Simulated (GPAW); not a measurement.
# The (100) face of bcc Ta (8-atom slab): surface electronic structure, part 3 of 4

Wanted: the bands by layer, the work function or ionisation potential, and valence spectra of the (100) face of bcc Ta (8-atom slab). Spin–orbit coupling is left out of the bands unless a step names it.

GPAW 26.7.0; DFT, PBEsol, PAW datasets of GPAW, plane waves, scalar-relativistic.

So far, work function, upper face (eV): step 3 (relaxing the atoms) 3.87.

### 4. Layer-resolved bands, DOS and potential

This is the main run. States are solved along the surface zone's path and weighed by where they lie along the normal, since photoemission sees the top layers.

run.py

```python
import json
import numpy as np
from ase import Atoms
from ase.parallel import paropen
from gpaw import GPAW, PW, FermiDirac, Mixer, MixerDif, setup_paths

setup_paths.insert(0, '.')
atoms = Atoms(['Ta', 'Ta', 'Ta', 'Ta', 'Ta', 'Ta', 'Ta', 'Ta'],
              cell=[[3.30256, 0.0, 0.0], [0.0, 3.30256, 0.0], [0.0, 0.0, 24.55896]],
              scaled_positions=[[1.0, 1.0, 0.725877], [0.5, 0.5, 0.668003], [1.0, 1.0, 0.601488], [0.5, 0.5, 0.533619], [1.0, 1.0, 0.466381], [0.5, 0.5, 0.398519], [1.0, 1.0, 0.331998], [0.5, 0.5, 0.274118]],
              pbc=(True, True, True))
params = dict(mode=PW(420),
              xc='PBEsol',
              kpts={'size': (12, 12, 1), 'gamma': True},
              occupations=FermiDirac(0.05),
              nbands=-10,
              maxiter=200,
              txt='gs.txt',
              mixer=Mixer(0.05, 8, 80))
atoms.calc = calc = GPAW(**params)
atoms.get_potential_energy()
ef = calc.get_fermi_level()
nk, ns = len(calc.get_ibz_k_points()), calc.get_number_of_spins()
out = dict(free=atoms.get_potential_energy(force_consistent=True), ef=ef, nel=calc.get_number_of_electrons(), cell=atoms.cell[:], frac=atoms.get_scaled_positions(wrap=False),
           eig=[[calc.get_eigenvalues(k, s) for k in range(nk)] for s in range(ns)], forces=atoms.get_forces(apply_constraint=False))
out['v'] = calc.get_electrostatic_potential().mean(axis=(0, 1))
out['site_potential'] = calc.get_atomic_electrostatic_potentials()
dos = calc.dos(shift_fermi_level=False)
e = ef + np.arange(-30, 12, 0.05)
out['e'], out['dos'] = e - ef, dos.raw_dos(e, width=0.15)
kpts = [[0.5, 0.5, 0.0], [0.475, 0.475, 0.0], [0.45, 0.45, 0.0], [0.425, 0.425, 0.0], ..., [0.5, 0.464286, 0.0]]  # list cut here
bands = calc.fixed_density(kpts=kpts, symmetry='off', txt='bands.txt', convergence={'bands': -2})
out['band_e'] = [[bands.get_eigenvalues(k, s) for k in range(len(kpts))] for s in range(ns)]
bands.write('bands.gpw', mode='all')
with paropen('out.json', 'w') as f:
    json.dump(out, f, default=lambda a: a.tolist())
```

The run is started by

```sh
$ gpaw-setup -f PBEsol Ta > setup.log
$ OMP_NUM_THREADS=1 mpirun -n 8 gpaw python run.py > run.log
```

Numbers of over 12 decimals in the logs are rounded to 6 here.

Log:

```text
__  _  _
 | _ |_)|_||  |
 |__||  | ||/\| - 26.7.0

units:  Angstrom and eV
cores:  8
OpenMP: True

Versions:

Paths:

Git-hashes:

OMP_NUM_THREADS: 1

Environment variables:
  GPAW_CPUPY:          False
  GPAW_DEBUG:          False
  GPAW_MPI_BACKEND:    cgpaw
  GPAW_MPI_OPTIONS:    None
  GPAW_NO_C_EXTENSION: False
  GPAW_NO_GPU_MPI:     False
  GPAW_TRACE:          False
  GPAW_USE_GPUS:       False

Input parameters:
  mode=PW(ecut=420.0),
  kpts=MonkhorstPack(size=(12, 12, 1), gamma=True),
  maxiter=200,
  mixer=Pulay(name='pulay', nmaxold=8, beta=0.05, weight=80, sigma=0.015, g_ss=None),
  nbands=-10,
  occupations=Occupations(name='fermi-dirac', width=0.05, fixmagmom=False),
  xc=XC(name='PBEsol')

Diagonalizing LCAO Hamiltonian
Converting LCAO to pw mode
   .-------.
  /|       |
 * |       |
 | |       |
 | |       |
 | |       |
 | |       |
 | |       |
 | |       |
 | |       |
 Ta|       |
 | |  Ta   |
 | |       |
 | |       |
 Ta|       |
 | |  Ta   |
 | |       |
 | |       |
 Ta|       |
 | |  Ta   |
 | |       |
 | |       |
 Ta|       |
 | |  Ta   |
 | |       |
 | |       |
 | |       |
 | |       |
 | |       |
 | |       |
 | .-------.
 |/       /
 *-------*

Atoms  # Å, Bohr magnetons
|   | symbol |        x |        y |         z |    initial magnetic moments |
|---|--------|----------|----------|-----------|-----------------------------|
| 0 |     Ta | 3.302560 | 3.302560 | 17.826784 | ( 0.0000,  0.0000,  0.0000) |
| 1 |     Ta | 1.651280 | 1.651280 | 16.405459 | ( 0.0000,  0.0000,  0.0000) |
| 2 |     Ta | 3.302560 | 3.302560 | 14.771920 | ( 0.0000,  0.0000,  0.0000) |
| 3 |     Ta | 1.651280 | 1.651280 | 13.105128 | ( 0.0000,  0.0000,  0.0000) |
| 4 |     Ta | 3.302560 | 3.302560 | 11.453832 | ( 0.0000,  0.0000,  0.0000) |
| 5 |     Ta | 1.651280 | 1.651280 |  9.787212 | ( 0.0000,  0.0000,  0.0000) |
| 6 |     Ta | 3.302560 | 3.302560 |  8.153526 | ( 0.0000,  0.0000,  0.0000) |
| 7 |     Ta | 1.651280 | 1.651280 |  6.732053 | ( 0.0000,  0.0000,  0.0000) |

Unit cell  # Å
| periodic |        x |        y |         z |   lengths |    angles |
|----------|----------|----------|-----------|-----------|-----------|
|      yes | 3.302560 | 0.000000 |  0.000000 |  3.302560 | 90.000000 |
|      yes | 0.000000 | 3.302560 |  0.000000 |  3.302560 | 90.000000 |
|      yes | 0.000000 | 0.000000 | 24.558960 | 24.558960 | 90.000000 |

Number of symmetries: 8
Symmetry operations  # r_c * U_cc + t_c -> r_c
|   | kind |            matrix            |
|---|------|------------------------------|
| 0 |  E   |  1, 0, 0,  0, 1, 0,  0, 0, 1 |
| 1 |  σ   |  1, 0, 0,  0,-1, 0,  0, 0, 1 |
| 2 |  σ   |  0, 1, 0,  1, 0, 0,  0, 0, 1 |
| 3 |  C4  |  0, 1, 0, -1, 0, 0,  0, 0, 1 |
| 4 |  C4  |  0,-1, 0,  1, 0, 0,  0, 0, 1 |
| 5 |  σ   |  0,-1, 0, -1, 0, 0,  0, 0, 1 |
| 6 |  σ   | -1, 0, 0,  0, 1, 0,  0, 0, 1 |
| 7 |  C2  | -1, 0, 0,  0,-1, 0,  0, 0, 1 |

BZ-sampling:
  Number of BZ points: 144
  Number of IBZ points: 28

  Monkhorst-Pack size: [12, 12, 1]
  Monkhorst-Pack shift: [0.041667, 0.041667, 0.0]

K-points  # in reciprocal-cell coordinates
|     |                                coordinates |     weight |
|-----|--------------------------------------------|------------|
|   0 | ( -0.00000000,  -0.00000000,   0.00000000) | 0.00694444 |
|   1 | (  0.08333333,  -0.00000000,   0.00000000) | 0.02777778 |
|   2 | (  0.08333333,   0.08333333,   0.00000000) | 0.02777778 |
|   3 | (  0.16666667,  -0.00000000,   0.00000000) | 0.02777778 |
|   4 | (  0.16666667,   0.08333333,   0.00000000) | 0.05555556 |
|   5 | (  0.16666667,   0.16666667,   0.00000000) | 0.02777778 |
|   6 | (  0.25000000,  -0.00000000,   0.00000000) | 0.02777778 |
|   7 | (  0.25000000,   0.08333333,   0.00000000) | 0.05555556 |
|   8 | (  0.25000000,   0.16666667,   0.00000000) | 0.05555556 |
|   9 | (  0.25000000,   0.25000000,   0.00000000) | 0.02777778 |
| ... |                                            |            |
|  27 | (  0.50000000,   0.50000000,   0.00000000) | 0.00694444 |

Plane wave coefficients: 5307
Cutoff: 420.0 eV

Spin-components: 1 (collinear spins)
Bands:           62
Projectors:      48
Spin-degeneracy: 2
Datatype:        complex128

  Storage: CPU
  Wave functions: 147_407_232 bytes (18_425_904 per core)
  Projectors: 54_683_328 bytes (6_835_416 per core)

Parallelization:
  kpt:    4
  domain: 2
  band:   1

Density:
  Valence electrons: 104.0
  Components: 1
  Grid points: [ 16  16 120]
  Charge: 0.0  # |e|

Potential:
  Grid points: [ 16  16 120]

species:
  Ta:
    name:    Tantalum
    Z:       73.0
    valence: 13
    core:    60
    charge:  0.0  # [|e|]
    compensation charges:
      type: gauss
      rc: 0.42  # [Å]
      lmax: 2
    cutoffs:
      filter: 2.36  # [Å]
      core: 3.45  # [Å]
    projectors
    | kind |    occ | energy [eV] | rcut [Å] |
    |------|--------|-------------|----------|
    |   5s |  2.000 |     -72.818 |    1.365 |
    |   6s |  2.000 |      -5.457 |    1.365 |
    |   5p |  6.000 |     -39.444 |    1.349 |
    |   6p |  0.000 |      -1.369 |    1.349 |
    |   5d |  3.000 |      -3.632 |    1.307 |
    |    d |        |      23.579 |    1.307 |

    Using partial waves for Ta as LCAO basis

Reference energy: -3392369.122472  # eV

eigensolver:
  PPCG
  Converge bands: occupied
  niter=2

density mixing:
  Pulay-Mixer
  Linear mixing parameters: 0.05
  Old densities: 8
  Fourier metric: weight=80, sigma=0.015

occupation numbers:
  Fermi-Dirac:
    width: 0.0500  # eV

poisson solver:
  ecut: 3360.0  # eV

xc functional:
  name: PBEsol with 2 nearest neighbor stencil

Initialization done in: 2.510 s

convergence criteria:
- Maximum [total energy] change in last 3 cyles: 0.0005 eV / valence electron
- Maximum integral of absolute [dens]ity change: 0.0001 electrons / valence electron
- Maximum integral of absolute [eigenst]ate change: 4e-08 eV^2 / valence electron
maximum number of iterations: 200

SCF iterations
|iter     |     time |      energy | eigst |  dens |
|---------|----------|-------------|-------|-------|
|iter:   1|       0s |  -86.141504 | +0.15 |       |
|iter:   2|       2s |  -84.814407 | -0.29 | -1.13 |
|iter:   3|       4s |  -82.937822 | -1.19 | -1.12 |
|iter:   4|       6s |  -81.899598 | -1.08 | -1.23 |
|iter:   5|       8s |  -82.245358 | -1.11 | -1.34 |
|iter:   6|      10s |  -81.661927 | -1.93 | -1.35 |
|iter:   7|      12s |  -81.113578 | -1.66 | -1.43 |
|iter:   8|      14s |  -81.023171 | -1.92 | -1.60 |
|iter:   9|      17s |  -80.941434 | -1.97 | -1.72 |
|iter:  10|      19s |  -80.930837 | -2.94 | -2.08 |
|iter:  11|      21s |  -80.936583c| -3.40 | -2.09 |
|iter:  12|      23s |  -80.945156c| -3.24 | -2.22 |
|iter:  13|      25s |  -80.942940c| -4.35 | -2.42 |
|iter:  14|      27s |  -80.950926c| -3.43 | -2.40 |
|iter:  15|      29s |  -80.950541c| -3.92 | -2.81 |
|iter:  16|      31s |  -80.950485c| -4.75 | -3.23 |
|iter:  17|      33s |  -80.950499c| -5.37 | -3.32 |
|iter:  18|      35s |  -80.950519c| -5.52 | -3.41 |
|iter:  19|      37s |  -80.950518c| -6.38 | -3.54 |
|iter:  20|      39s |  -80.950523c| -5.80 | -3.58 |
|iter:  21|      41s |  -80.950536c| -5.97 | -3.75 |
|iter:  22|      43s |  -80.950519c| -6.37 | -3.93 |
|iter:  23|      45s |  -80.950515c| -7.36 | -4.06c|
|iter:  24|      47s |  -80.950510c| -7.33 | -4.07c|
|iter:  25|      49s |  -80.950507c| -7.63c| -4.11c|

Converged in 25 steps
SCF loop duration: 50.894 s (2.036 s/step)
Energy contributions relative to reference atoms: (reference = -3392369.122472)

Energy contributions:
  Kinetic:          47.388835
  Coulomb:         -51.325312
  Zero:             -2.148505
  External:          0.000000
  Xc:              -74.831906
  Entropy:          -0.067237
  Spinorbit:         0.000000
  ----------------------------
  Free energy:     -80.984125
  Extrapolated:    -80.950507

dipole moment: (47.508657, 47.508657, -0.000094)  # |e|*Ang

Fermi level: 4.667
Eigenvalues  # (at kpt = [-0.000, -0.000, 0.000])
| band index |      eig [eV] | occ [0-2] |
|------------|---------------|-----------|
|          0 |       -63.040 |     2.000 |
|        ... |               |           |
|         37 |         0.885 |     2.000 |
|         38 |         0.992 |     2.000 |
|         39 |         1.379 |     2.000 |
|         40 |         1.429 |     2.000 |
|         41 |         1.764 |     2.000 |
|         42 |         1.898 |     2.000 |
|         43 |         2.899 |     2.000 |
|         44 |         4.334 |     1.997 |
|         45 |         4.683 |     0.836 |
|         46 |         4.710 |     0.596 |
|         47 |         5.107 |     0.000 |
|         48 |         5.193 |     0.000 |
|         49 |         5.302 |     0.000 |
|         50 |         5.302 |     0.000 |
|         51 |         5.303 |     0.000 |
|         52 |         5.303 |     0.000 |
|        ... |               |           |
|         61 |         7.081 |     0.000 |

No gap
No difference between direct/indirect transitions

Forces  # eV/Ang
|        x |       y |        z |
|----------|---------|----------|
|  0.00000 | 0.00000 | -0.01980 |  # Ta   0
|  0.00000 | 0.00000 |  0.05567 |  # Ta   1
|  0.00000 | 0.00000 | -0.03161 |  # Ta   2
|  0.00000 | 0.00000 | -0.47796 |  # Ta   3
| -0.00000 | 0.00000 |  0.47908 |  # Ta   4
|  0.00000 | 0.00000 |  0.02931 |  # Ta   5
|  0.00000 | 0.00000 | -0.05593 |  # Ta   6
|  0.00000 | 0.00000 |  0.02165 |  # Ta   7

Force computation time: 0.287  # s
```

Run time: 2.2 min. Hardware: 8 MPI ranks of Arm Neoverse V1, shared host.

Numbers from this step:

```yaml
free_energy: -80.9841 eV
fermi_energy: 4.667 eV
work_function_upper_face: 3.873 eV
work_function_lower_face: 3.873 eV
dos_at_the_fermi_level: 8.147 states/eV/cell
```

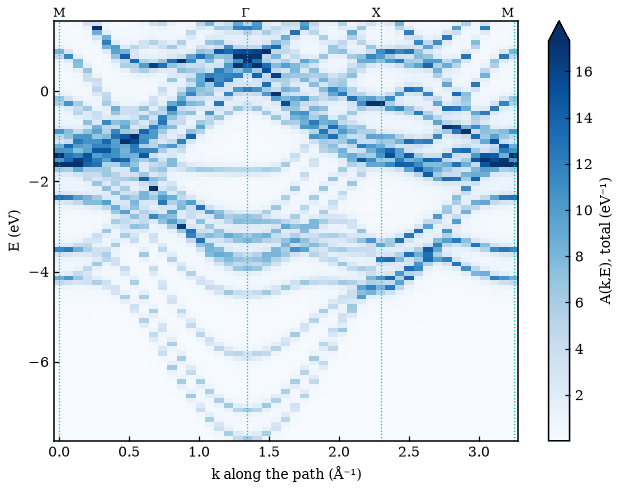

A(k,E), total over k along the path and E. Zero: Fermi level.

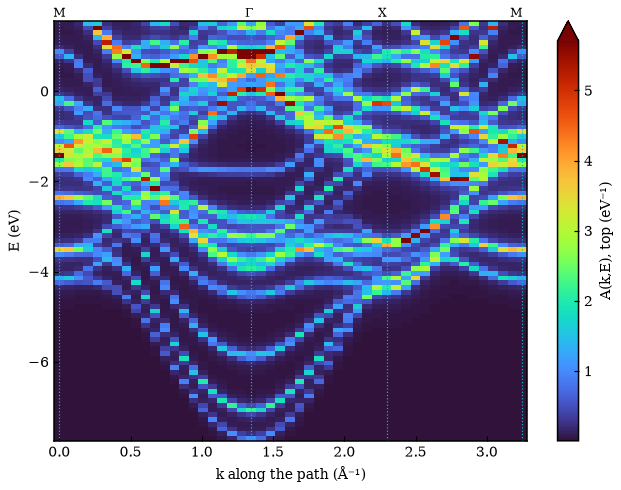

A(k,E), top over k along the path and E. Zero: Fermi level.

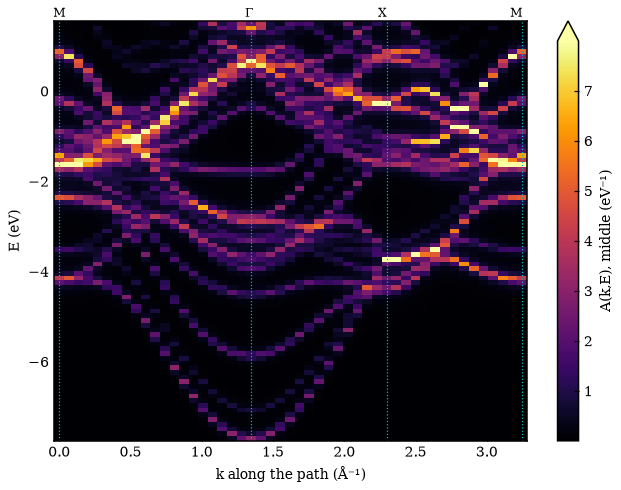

A(k,E), middle over k along the path and E. Zero: Fermi level.

Peaks of A(k,E) at the labelled points: for each region the eleven nearest the zero at most, each over 6 % of that point's highest, and the highest may be left out; weight and spread sum the levels within three half widths or 0.3 eV, so near peaks share levels. Peaks of the spectral function, the first 40 of 85 rows:

```csv
point,weight on,E (eV),A (1/eV),weight near the peak,rms spread of levels (eV)
M,total,-3.54,12.67,2,0
M,total,-2.36,12.77,2,0
M,total,-1.64,26.6,8,0.104
M,total,-1.44,27.6,10,0.143
M,total,-1.26,15.31,6,0.08
M,total,-0.92,13.02,2,0
M,total,-0.22,12.92,2,0
M,total,0.84,12.83,2,0
M,top,-3.54,3.849,0.61,0
M,top,-2.36,3.82,0.603,0
M,top,-1.64,2.757,1.374,0.093
M,top,-1.44,6.856,2.193,0.132
M,top,-1.26,5.796,1.826,0.084
M,top,-0.92,4.239,0.657,0
M,top,-0.22,2.718,0.419,0
M,top,0.84,1.532,0.235,0
M,middle,-4.18,6.115,0.957,0
M,middle,-3.54,1.555,0.238,0
M,middle,-2.36,4.892,0.766,0
M,middle,-1.64,15.53,3.346,0.09
M,middle,-1.44,6.808,3.528,0.113
M,middle,-1.28,1.987,1.095,0.064
M,middle,-0.92,3.535,0.544,0
M,middle,-0.22,4.607,0.714,0
M,middle,0.84,8.186,1.284,0
Γ,total,-3.68,8.045,3,0.109
Γ,total,-3.26,10.59,2,0.025
Γ,total,-2.9,7.509,2,0.067
Γ,total,-2.78,7.23,2,0.067
Γ,total,-1.76,6.317,1,0
Γ,total,-0.34,6.679,1,0
Γ,total,0.02,12.19,2,0.013
Γ,total,0.64,29.24,10,0.137
Γ,total,0.76,18.58,9,0.118
Γ,total,0.88,15.76,8,0.105
Γ,total,1.42,13.47,3,0.044
Γ,top,-2.9,1.554,0.479,0.065
Γ,top,-2.78,1.987,0.479,0.065
Γ,top,-1.76,1.08,0.169,0
Γ,top,-0.34,1.401,0.198,0
```

The planar mean, electrostatic potential oscillates, so the rows of the table below give means over windows of 1.64 Å about each position, cut where the curve ends. Its maxima inside the range that stand out by 2 % of the span (Å: eV): 7.5: -10.5, 9.0: -7.07, 10.6: -6.49, 12.3: -6.56, 13.9: -6.49, 15.6: -7.07, 17.1: -10.5. Its minima: 6.8: -17.8, 8.2: -17.3, 9.8: -17.1, 11.5: -17.0, 13.1: -17.0, 14.7: -17.1, 16.4: -17.3, 17.8: -17.8.

From the Fermi level. Table of planar mean, electrostatic potential by z; means over each step:

```csv
z (Å),"planar mean, electrostatic potential (eV)"
0.82,3.87
2.46,3.87
4.10,3.65
5.74,-2.92
7.38,-14.5
9.02,-11.9
10.66,-11.4
12.30,-11.5
13.94,-11.5
15.58,-11.9
17.22,-14.4
18.86,-2.46
20.50,3.67
22.14,3.87
23.78,3.87
```

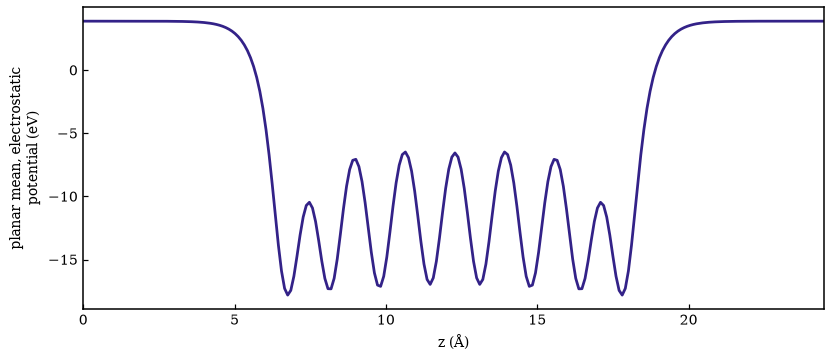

Planar mean, electrostatic potential, plotted against z.

The DOS has structure finer than the step of the table below, so its rows give means over 0.5 eV, whole bins alone (the curve runs from -8.95 to 1.05 eV). Peaks (eV: height): -3.25: 8.44, -1.55: 13.7, -0.85: 13.1, 0.55: 10.8.

DOS against E, zero at the Fermi level; means over each step:

```csv
E (eV),DOS (states/eV/cell)
-8.5,0
-8.0,0.0125
-7.5,0.239
-7.0,0.539
-6.5,0.713
-6.0,0.794
-5.5,1.29
-5.0,1.41
-4.5,3.22
-4.0,4.77
-3.5,7.17
-3.0,8.08
-2.5,5.69
-2.0,6.08
-1.5,12.4
-1.0,11.9
-0.5,10.8
0.0,8.02
0.5,8.96
```

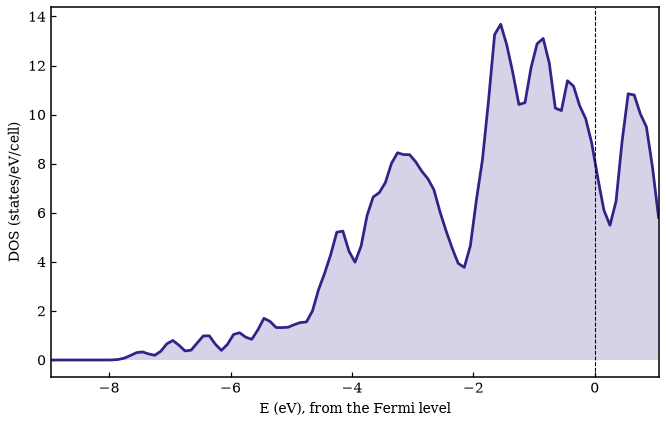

DOS, plotted against E.

Electrostatic potential energy averaged over the atom's compensation charge by atom:

```csv
atom,electrostatic potential energy averaged over the atom's compensation charge (eV)
Ta1,-86.8
Ta2,-85.9
Ta3,-86.1
Ta4,-86.0
Ta5,-86.0
Ta6,-86.1
Ta7,-85.9
Ta8,-86.8
```

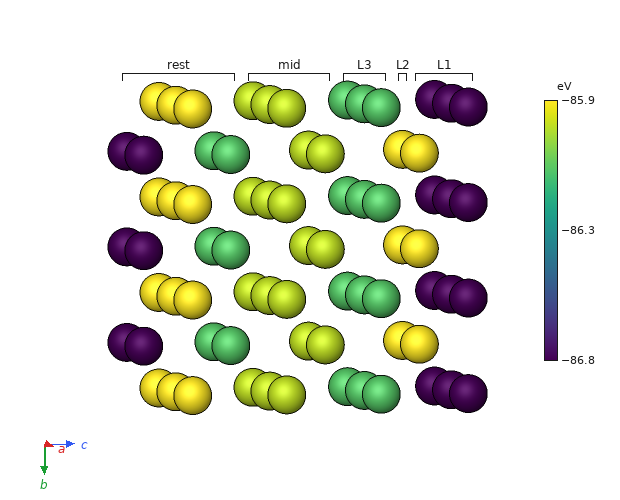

Atoms coloured by electrostatic potential energy averaged over the atom's compensation charge. 2×3×1 cells are drawn. Some periodic images of atoms are drawn too.

States with weight above 0.08 nearest the zero at M of the zone, within the window kept, -7.7 to 1.6 eV (levels that the program groups as degenerate share a row):

```csv
E (eV),"weight, total","weight, top","weight, middle"
-3.53,2.00,0.61,0.24
-2.37,2.00,0.60,0.77
-1.65,2.00,0.26,0.91
-1.63,2.00,0.11,1.52
-1.44,2.00,0.43,0.64
-1.43,2.00,0.57,0.27
-1.26,2.00,0.82,0.18
-0.93,2.00,0.66,0.54
-0.22,2.00,0.42,0.71
0.84,2.00,0.23,1.28
```

States with weight above 0.08 nearest the zero at Γ of the zone, within the window kept, -7.7 to 1.6 eV (levels that the program groups as degenerate share a row):

```csv
E (eV),"weight, total","weight, top","weight, middle"
-0.33,1.00,0.20,0.31
0.02,1.00,0.48,0.01
0.04,1.00,0.49,0.01
0.44,1.00,0.34,0.17
0.53,1.00,0.41,0.05
0.64,2.00,0.17,1.52
0.64,2.00,0.39,0.78
0.76,2.00,0.80,0.12
0.89,2.00,0.82,0.27
1.34,1.00,0.28,0.40
```

States with weight above 0.08 nearest the zero at X of the zone, within the window kept, -7.7 to 1.6 eV (levels that the program groups as degenerate share a row):

```csv
E (eV),"weight, total","weight, top","weight, middle"
-3.74,2.00,0.16,1.43
-3.38,2.00,0.88,0.16
-1.60,2.00,0.49,0.68
-1.39,2.00,0.56,0.41
-1.27,2.00,0.62,0.24
-1.04,2.00,0.57,0.47
-0.29,2.00,0.48,1.01
-0.23,2.00,0.52,0.86
0.72,2.00,0.37,0.86
0.85,2.00,0.36,0.74
```

The largest force component on a free atom is 0.056 eV/Å, a little over the usual target of 0.03 eV/Å.

[end of part 3 of 4]

[Logs are printed without paths, hosts, clocks, repeated set-up lines and the standing remarks that a program may print on its own settings, such as how far it seeks lower states.]

[Hosts, paths, dates, database ids (printed as entryN), source tags and the programs' standing remarks are cut or masked in the printed files.]

[Maps of the electrostatic potential energy from the unnamed code leave out the sawtooth potential of an applied field or a dipole correction, so their vacuum need not be flat; work functions include it.]
